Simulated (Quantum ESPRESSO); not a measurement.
**SnSe2: 7 runs along one coordinate**

System: SnSe2 (P-3m1, 3 atoms in the cell).
Method: Kohn-Sham DFT of a periodic cell, PBEsol, GBRV 1.5 PBEsol, no spin polarisation (Quantum ESPRESSO 7.5).

The 7 runs differ only in the geometry, by an even scaling of the cell at fixed fractional positions. The structure derives from an entry of the Crystallography Open Database.

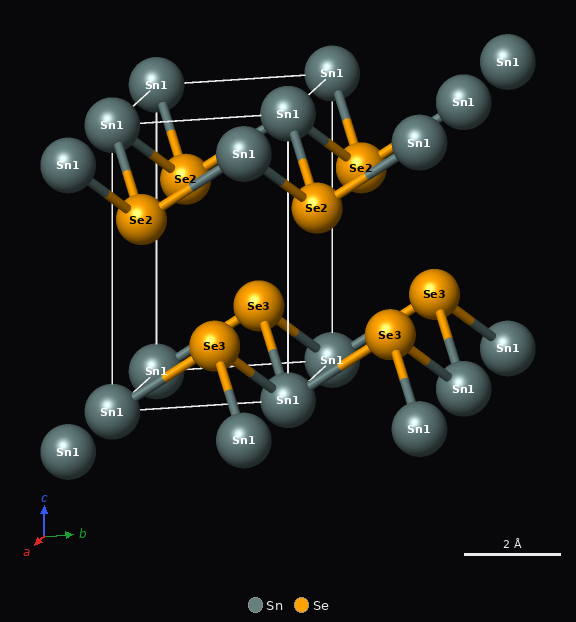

Figure 1. The structure of run 4 (ball-and-stick view of the cell of the calculation, repeated 2 × 2 × 1, seen slightly off an axis; atoms are numbered from 1 in the order of the input).

### Input of run 4
```
&CONTROL
  calculation = 'scf'
  prefix = 'pwscf'
  outdir = './tmp'
  pseudo_dir = './pseudo'
  tstress = .true.
  disk_io = 'nowf'
/
&SYSTEM
  ibrav = 0
  nat = 3
  ntyp = 2
  ecutwfc = 68
  ecutrho = 544
  nbnd = 20
  occupations = 'smearing'
  smearing = 'fd'
  degauss = 0.00367493
/
&ELECTRONS
  conv_thr = 6d-10
  electron_maxstep = 120
  mixing_beta = 0.5
/
ATOMIC_SPECIES
Sn   118.7100 sn_pbesol_v1.4.uspp.F.UPF
Se    78.9710 se_pbesol_v1.uspp.F.UPF
CELL_PARAMETERS angstrom
   3.8110000000    0.0000000000    0.0000000000
  -1.9055000000    3.3004228138    0.0000000000
   0.0000000000    0.0000000000    6.1360000000
ATOMIC_POSITIONS crystal
Sn     0.0000000000    0.0000000000    0.0000000000
Se     0.6666666667    0.3333333333    0.7510000000
Se     0.3333333333    0.6666666667    0.2490000000
K_POINTS automatic
8 8 5 0 0 0
```

Command:
```bash
OMP_NUM_THREADS=1 mpirun -n 2 pw.x -nk 2 -in pw.in > pw.out
```

Run 6 differs from it as follows:
```diff
-   3.8110000000    0.0000000000    0.0000000000
-  -1.9055000000    3.3004228138    0.0000000000
-   0.0000000000    0.0000000000    6.1360000000
+   3.8611504880    0.0000000000    0.0000000000
+  -1.9305752440    3.3438544104    0.0000000000
+   0.0000000000    0.0000000000    6.2167461018
```

### Results, with one run withheld

```csv
run,volume per atom (Å³),"free energy per atom, from the lowest run given (meV)",pressure (GPa),gap on the mesh (eV)
1,24.182,55.17,7.95,0.80
2,24.697,32.75,5.89,0.78
3,25.212,16.50,4.10,0.76
4,25.726,5.78,2.45,0.73
5,26.241,0.00,1.02,0.70
6,26.755,?,?,?
7,27.270,1.22,−1.44,0.65
```

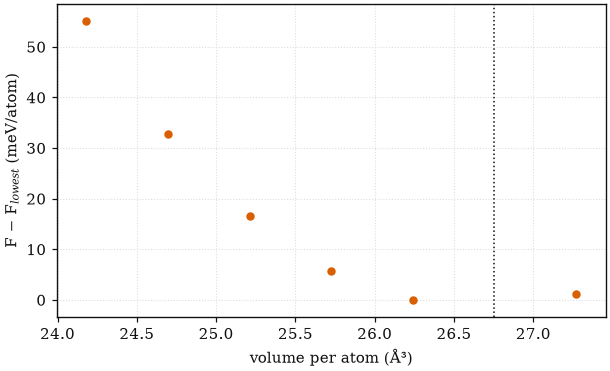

Figure 2. Free energy per atom of the runs given; the dotted line marks run 6.

What should run 6 give?

A cubic polynomial in V^(−2/3) (the Birch–Murnaghan form), fitted to the 6 runs given, misses them by at most 0.01 meV per atom. With x = V^(−2/3) − 0.11536 Å⁻², it reads F = 9.4156 + 6554.8 x + 1.0003e+06 x² + 3.0007e+06 x³ (meV per atom). At run 6 it gives −1.37 meV per atom, and the run itself gives −1.37. The slope of the fit gives a pressure −dF/dV of −0.21 GPa there, and the run prints −0.28 GPa. The two needn't agree exactly: the fit is approximate, and the printed stress is taken on a finite basis. The fit has its minimum at 26.667 Å³ per atom, where V d²F/dV² gives 65 GPa. Cell shape and fractional positions are held, so this is the stiffness under even scaling; the relaxed bulk modulus wasn't computed and can be far lower in a crystal of layers, chains or molecules like this one. The gap on the mesh goes, without turning, from 0.80 eV in run 1 to 0.65 eV in run 7; run 6 has 0.68 eV. These are gaps of this functional on this mesh, which can miss the band edges; they aren't the measured gap.

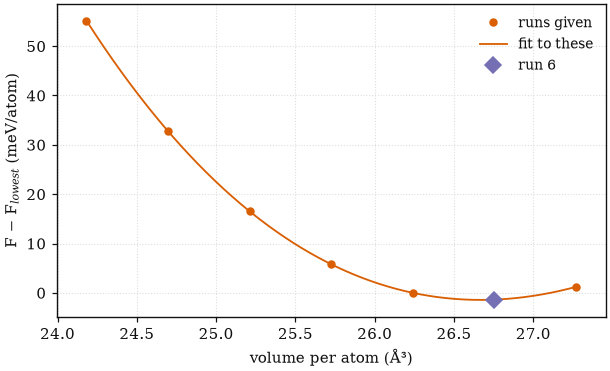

Figure 3. The fit and the withheld run.

### Some lines of the output (run 6)
```
[...]
     number of k points=    40  Fermi-Dirac smearing, width (Ry)=  0.0037
     total energy              =    -245.47431705 Ry
     total energy              =    -245.58257923 Ry
     total energy              =    -245.60005770 Ry
     total energy              =    -245.60171355 Ry
     total energy              =    -245.60180152 Ry
     total energy              =    -245.60184045 Ry
     total energy              =    -245.60184150 Ry
     total energy              =    -245.60184159 Ry
     the Fermi energy is     6.3809 ev
!    total energy              =    -245.60184160 Ry
     The total energy is F=E-TS. E is the sum of the following terms:
     Computing stress (Cartesian axis) and pressure
          total   stress  (Ry/bohr**3)                   (kbar)     P=       -2.77
```

Timing: 7 timed runs behind this (PBEsol single point; inputs of 3 atoms) took 38 to 47 s of wall time each (median 46 s), on 2 MPI ranks of AMD EPYC 7R43 (Zen 3). The hosts were shared, so the times are rough.
